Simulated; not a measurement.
**C₄H₃BrS: single points with varied inputs**

How do the results and run time of C₄H₃BrS respond when the settings are drawn wide?

Program: an electronic-structure code, Gaussian basis. Level of theory: the settings change from run to run. These are calculated values, not measurements.

**1. The relaxed structure**

The geometry comes from an earlier relaxation with PBE0-D4 in a triple-zeta def2 set; it is a stationary point, not always the lowest conformer.

SMILES `Brc1ccsc1`, 9 atoms, charge 0, spin multiplicity 1.

Atoms are counted from 1 here; the program's logs count them from 0.

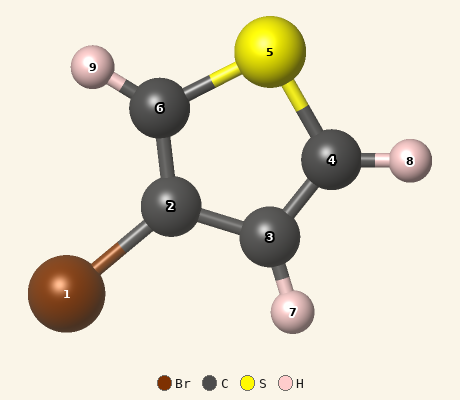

The geometry (bromine brown, carbon dark grey, sulfur yellow, hydrogen pink); atoms are numbered from 1 in the order of the file.

**2. PBE0/x2c-TZVPPall**

Set apart from the defaults: D3(BJ) dispersion, relativity set to scalar.

File in.yaml:

```yaml
crystal:
  periodic: [false, false, false]
  atoms:
    - {symbol: Br, position_ang: [0.106446, 0.300246, 2.732032]}
    - {symbol: C, position_ang: [-0.027919, 0.215713, 0.863020]}
    - {symbol: C, position_ang: [0.491209, -0.861316, 0.104476]}
    - {symbol: C, position_ang: [0.265622, -0.685613, -1.226817]}
    - {symbol: S, position_ang: [-0.565333, 0.769092, -1.542347]}
    - {symbol: C, position_ang: [-0.630028, 1.177645, 0.110969]}
    - {symbol: H, position_ang: [1.000788, -1.711866, 0.534126]}
    - {symbol: H, position_ang: [0.546597, -1.339025, -2.038418]}
    - {symbol: H, position_ang: [-1.098881, 2.088824, 0.445959]}
basis:
  gaussian: {orbitals: x2c-TZVPPall}
hamiltonian: {xc: {name: PBE0}, dispersion: d3bj, pseudopotentials: {relativity: scalar}}
```

Started as:

```sh
dft run in.yaml --threads 4 --pin off --events-out ev --progress --plain --max-ram 10444MiB
```

What it wrote:

```text
Functional definition: PBE0
  name "PBE0"
  cite "Adamo & Barone, J. Chem. Phys. 110, 6158 (1999) doi:10.1063/1.478522"
  cite "Perdew, Burke & Ernzerhof, Phys. Rev. Lett. 77, 3865 (1996) doi:10.1103/PhysRevLett.77.3865"
  parent pbe
  parameter a = 0.25
  parameter kappa = 0.804
  parameter beta = 0.06672455060314922
  exchange = (1 - a)*pbe_x(kappa = kappa, mu = beta*pi^2/3) + a*exact_x
  correlation = pbe_c(beta = beta)
1618 factors; their error is unknown
mean field evaluation 1: about -85956.0866 eV, gradient 7.2e1 eV
mean field evaluation 2: about -85932.1304 eV, gradient 1.2e2 eV
mean field evaluation 4: about -85967.9289 eV, gradient 1.2e1 eV
mean field evaluation 8: about -85968.2835 eV, gradient 2.0e-1 eV
mean field evaluation 16: about -85968.5780 eV, gradient 5.0e-4 eV
mean field -85968.57798044 eV, -3159.2869691860 hartree, gradient 5.5e-5 eV, S^2 0.000000; 0 other end points of the search recorded, 0 dependent functions left out
reference -85968.57800773 eV, -3159.2869701890 hartree; 39, 39 occupied and 217, 217 virtual orbitals, 1618 factors
Total energy: -85968.83965391 eV, -3159.2965855089 hartree
Relativity: scalar
```

Run time: 4.3 s. Hardware: 4 threads of Arm Neoverse V1, shared host.

**3. B97M-V/cc-pVTZ-DK**

Set apart from the defaults: relativity set to scalar.

Edit in.yaml of step 2 so:

```diff
@@ -13,3 +13,3 @@
 basis:
-  gaussian: {orbitals: x2c-TZVPPall}
-hamiltonian: {xc: {name: PBE0}, dispersion: d3bj, pseudopotentials: {relativity: scalar}}
+  gaussian: {orbitals: cc-pVTZ-DK}
+hamiltonian: {xc: {name: B97M-V}, pseudopotentials: {relativity: scalar}}
```

Same command.

What it wrote (excerpt; [...] marks lines left out):

```text
Functional definition: B97M-V
  name "B97M-V"
  cite "Mardirossian & Head-Gordon, J. Chem. Phys. 142, 074111 (2015) doi:10.1063/1.4907719"
  cite "Becke, J. Chem. Phys. 107, 8554 (1997) doi:10.1063/1.475007"
  cite "Vydrov & Van Voorhis, J. Chem. Phys. 133, 244103 (2010) doi:10.1063/1.3521275"
  # Of w^i u^j: cxij and so on, Table III.
[...]
  gx(w, u) = cx00 + cx01*u + cx02*u^2 + (cx10 + cx11*u)*w
  gss(w, u) = css00 + css02*u^2 + css10*w + (css32*w^3 + css42*w^4)*u^2
  gos(w, u) = cos00 + cos01*u + cos03*u^3 + cos10*w + cos32*w^3*u^2
[...]
      + integral(e_c_pw_mod_opposite_spin*gos(b97_w_opposite, b97_u_opposite)) + vv10(b, c)
1487 factors; their error is unknown
[...]
mean field -85966.36643512 eV, -3159.2056963947 hartree, gradient 4.8e-5 eV, S^2 0.000000; 0 other end points of the search recorded, 0 dependent functions left out
reference -85966.36648832 eV, -3159.2056983498 hartree; 39, 39 occupied and 200, 200 virtual orbitals, 1487 factors
Total energy: -85966.36648832 eV, -3159.2056983498 hartree
Relativity: scalar
```

It took 15 s on 4 threads of Arm Neoverse V1, shared host.

**4. RPA/def2-SVPD**

Set apart from the defaults: unrestricted orbitals, atoms shaken by 0.08 Å.

File in.yaml:

```yaml
crystal:
  periodic: [false, false, false]
  atoms:
    - {symbol: Br, position_ang: [0.019244, 0.371294, 2.583082]}
    - {symbol: C, position_ang: [-0.059603, 0.162340, 0.661205]}
    - {symbol: C, position_ang: [0.566154, -0.938613, 0.220718]}
    - {symbol: C, position_ang: [0.240997, -0.602851, -1.329267]}
    - {symbol: S, position_ang: [-0.642547, 0.719545, -1.536324]}
    - {symbol: C, position_ang: [-0.574822, 1.164333, 0.120804]}
    - {symbol: H, position_ang: [0.962130, -1.698430, 0.438693]}
    - {symbol: H, position_ang: [0.570734, -1.182431, -2.035266]}
    - {symbol: H, position_ang: [-1.192384, 2.157585, 0.806104]}
basis:
  gaussian: {orbitals: def2-SVPD}
magnetization: {spin_polarized: true, initial_magnetization: 0}
hamiltonian: {xc: {name: HF}}
correlation: {method: rpa}
```

The command is unchanged.

What it wrote:

```text
Functional definition: HF
  name "HF"
  cite "Fock, Z. Phys. 61, 126 (1930) doi:10.1007/BF01340294"
  parent pbe
  exchange = exact_x
  correlation = 0
1684 factors; integrals over basis functions are off by at most 9.0e-4 eV
mean field evaluation 1: about -84962.0175 eV, gradient 1.9e1 eV
mean field evaluation 2: about -84962.1182 eV, gradient 1.9e1 eV
mean field evaluation 4: about -84964.6674 eV, gradient 3.8e0 eV
mean field evaluation 8: about -84964.7685 eV, gradient 1.1e-1 eV
mean field evaluation 16: about -84964.8233 eV, gradient 6.5e-1 eV
mean field evaluation 32: about -84964.4819 eV, gradient 3.1e0 eV
mean field -84964.87565421 eV, -3122.4015890310 hartree, gradient 3.0e-6 eV, S^2 0.454473; 3 other end points of the search recorded, 0 dependent functions left out
18 core orbitals not correlated: weight in the atoms' cores, before any rotation towards them, 1.000 or more for the frozen orbitals, at most 0.000 for the correlated occupied ones
reference -84964.87565421 eV, -3122.4015890310 hartree; 21, 21 occupied and 133, 133 virtual orbitals, 1684 factors
Total energy: -84991.63629089 eV, -3123.3850242900 hartree
```

It took 11 s on 4 threads of Arm Neoverse V1, shared host; peak memory 0.68 GiB.

⟨S²⟩ 0.454. The spin excess of 0.45 shows a contaminated determinant.

**5. PBEsol/STO-3G**

This run has atoms shaken by 0.03 Å, D3(BJ) with three-body dispersion, high accuracy, the search for lower states set to full.

File in.yaml:

```yaml
crystal:
  periodic: [false, false, false]
  atoms:
    - {symbol: Br, position_ang: [0.082062, 0.277008, 2.790749]}
    - {symbol: C, position_ang: [-0.025230, 0.209461, 0.929364]}
    - {symbol: C, position_ang: [0.453346, -0.894023, 0.150874]}
    - {symbol: C, position_ang: [0.251936, -0.659452, -1.188100]}
    - {symbol: S, position_ang: [-0.580811, 0.785296, -1.536806]}
    - {symbol: C, position_ang: [-0.629198, 1.224943, 0.118436]}
    - {symbol: H, position_ang: [0.985549, -1.667508, 0.527259]}
    - {symbol: H, position_ang: [0.579731, -1.319065, -2.034200]}
    - {symbol: H, position_ang: [-1.158752, 2.108071, 0.441561]}
basis:
  gaussian: {orbitals: STO-3G}
hamiltonian: {xc: {name: PBEsol}, dispersion: d3bjatm}
accuracy: high
scf: {lower_state_search: full}
output: {forces: true}
```

Launched as before.

What it wrote (excerpt; [...] marks lines left out):

```text
Functional definition: PBEsol
  name "PBEsol"
  cite "Perdew et al., Phys. Rev. Lett. 100, 136406 (2008) doi:10.1103/PhysRevLett.100.136406"
  cite "Perdew, Burke & Ernzerhof, Phys. Rev. Lett. 77, 3865 (1996) doi:10.1103/PhysRevLett.77.3865"
  parent pbesol
[...]
953 factors; integrals over basis functions are off by at most 3.3e-8 eV
[...]
mean field -84037.93564215 eV, -3088.3371718903 hartree, gradient 2.1e-8 eV, S^2 0.000000; 0 other end points of the search recorded, 0 dependent functions left out
[...]
reference -84037.93564444 eV, -3088.3371719746 hartree; 39, 39 occupied and 11, 11 virtual orbitals, 953 factors
Total energy: -84038.05948478 eV, -3088.3417230229 hartree
Atom 0 at     0.082062     0.277008     2.790749 Å, force     0.017499     0.065996     0.364009 eV/Å
Atom 1 at    -0.025230     0.209461     0.929364 Å, force    -1.227469     1.739218    -0.845865 eV/Å
Atom 2 at     0.453346    -0.894023     0.150874 Å, force    -1.765651     3.673711    -1.767029 eV/Å
Atom 3 at     0.251936    -0.659452    -1.188100 Å, force     0.794319    -1.975803    -1.123089 eV/Å
Atom 4 at    -0.580811     0.785296    -1.536806 Å, force    -0.463335     0.914235    -1.132950 eV/Å
Atom 5 at    -0.629198     1.224943     0.118436 Å, force     0.984633    -2.013353     1.812654 eV/Å
Atom 6 at     0.985549    -1.667508     0.527259 Å, force     2.192701    -3.542813     1.682419 eV/Å
Atom 7 at     0.579731    -1.319065    -2.034200 Å, force    -0.306885     0.496606     0.710192 eV/Å
Atom 8 at    -1.158752     2.108071     0.441561 Å, force    -0.225812     0.642203     0.299658 eV/Å
Dipole moment:    -0.059079     0.047748    -0.357589 e Å
```

Run time: 1.9 s. Hardware: 4 threads of Arm Neoverse V1, shared host.

Largest force 4.493 eV/Å, dipole 1.76 D.

**6. CCSD(T)/def2-mTZVP**

This run has charge -1, multiplicity 2, correlated electrons set to outside_noble_gas.

File in.yaml:

```yaml
crystal:
  periodic: [false, false, false]
  atoms:
    - {symbol: Br, position_ang: [0.106446, 0.300246, 2.732032]}
    - {symbol: C, position_ang: [-0.027919, 0.215713, 0.863020]}
    - {symbol: C, position_ang: [0.491209, -0.861316, 0.104476]}
    - {symbol: C, position_ang: [0.265622, -0.685613, -1.226817]}
    - {symbol: S, position_ang: [-0.565333, 0.769092, -1.542347]}
    - {symbol: C, position_ang: [-0.630028, 1.177645, 0.110969]}
    - {symbol: H, position_ang: [1.000788, -1.711866, 0.534126]}
    - {symbol: H, position_ang: [0.546597, -1.339025, -2.038418]}
    - {symbol: H, position_ang: [-1.098881, 2.088824, 0.445959]}
basis:
  gaussian: {orbitals: def2-mTZVP}
total_charge: -1
magnetization: {spin_polarized: true, initial_magnetization: 1}
hamiltonian: {xc: {name: HF}}
correlation: {method: ccsd_t, electrons: outside_noble_gas}
```

Same command.

What it wrote (excerpt; [...] marks lines left out):

```text
Functional definition: HF
  name "HF"
  cite "Fock, Z. Phys. 61, 126 (1930) doi:10.1007/BF01340294"
  parent pbe
[...]
1319 factors; integrals over basis functions are off by at most 1.2e-3 eV
[...]
mean field -84984.12621124 eV, -3123.1090339535 hartree, gradient 1.5e-6 eV, S^2 0.842122; 4 other end points of the search recorded, 0 dependent functions left out
determinant -84984.12621124 eV, -3123.1090339535 hartree, with singles and doubles -85006.72485442 eV, -3123.9395187723 hartree
determinant -84983.12395430 eV, -3123.0722016900 hartree, with singles and doubles -85005.97021954 eV, -3123.9117864521 hartree
determinant -84982.06461483 eV, -3123.0332716828 hartree, with singles and doubles -85004.92099345 eV, -3123.8732281044 hartree
23 core orbitals not correlated: weight in the atoms' cores, before any rotation towards them, 1.000 or more for the frozen orbitals, at most 0.000 for the correlated occupied ones
reference -84984.12621124 eV, -3123.1090339535 hartree; 17, 16 occupied and 103, 104 virtual orbitals, 1319 factors
second order -21.57220884 eV of doubles, -0.00000000 eV of singles
cycle   1  -22.59797929 eV  change    6.6e-4 eV  update   1.5e-3
[...]
cycle   9  -22.59836945 eV  change   -1.1e-5 eV  update   6.2e-6
perturbative correction -1.03651549 eV, -0.0380912416 hartree
Total energy: -85007.76109618 eV, -3123.9775999547 hartree
```

It took 2 min on 4 threads of Arm Neoverse V1, shared host; peak memory 2.1 GiB.

⟨S²⟩ 0.842, T1 0.019.

(Part 1 of 2 ends here.)
